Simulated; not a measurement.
# Neighbours in Na₂CdCl₄, shell by shell

Na₂CdCl₄ in the orthorhombic space group Pbam, a = 7.005 Å, b = 11.974 Å and c = 3.930 Å. The picture shows the structure after relaxing cell and atoms with r²SCAN.

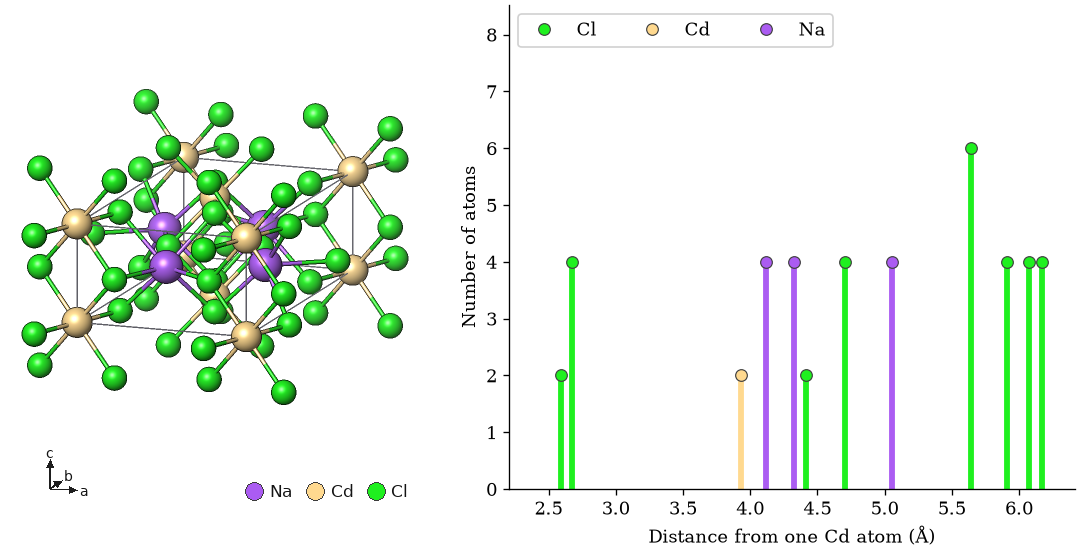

Counting outward from one Cd, the atoms come in shells: 2 Cl at 2.59 Å, 4 Cl at 2.67 Å, 2 Cd at 3.93 Å and 4 Na at 4.12 Å. A pair distribution function has its peaks at these distances, each broadened by the atoms' motion. The nearest other Cd atoms lie 3.93 Å away, 1.52 times as far as the first shell.

| distance (Å) | element | atoms |
| --- | --- | --- |
| 2.593 | Cl | 2 |
| 2.673 | Cl | 4 |
| 3.930 | Cd | 2 |
| 4.116 | Na | 4 |
| 4.328 | Na | 4 |
| 4.413 | Cl | 2 |
| 4.709 | Cl | 4 |
| 5.058 | Na | 4 |
| 5.644 | Cl | 6 |
| 5.909 | Cl | 4 |
| 6.073 | Cl | 4 |
| 6.168 | Cl | 4 |

The run says nothing on whether this crystal structure is the stable one.

Measured cost: 71 s on 4 threads of Arm Neoverse V2, shared host (cell relaxation, r2SCAN, Na2CdCl4, 14 atoms, k-mesh 4×3×7, cutoff 500 eV).
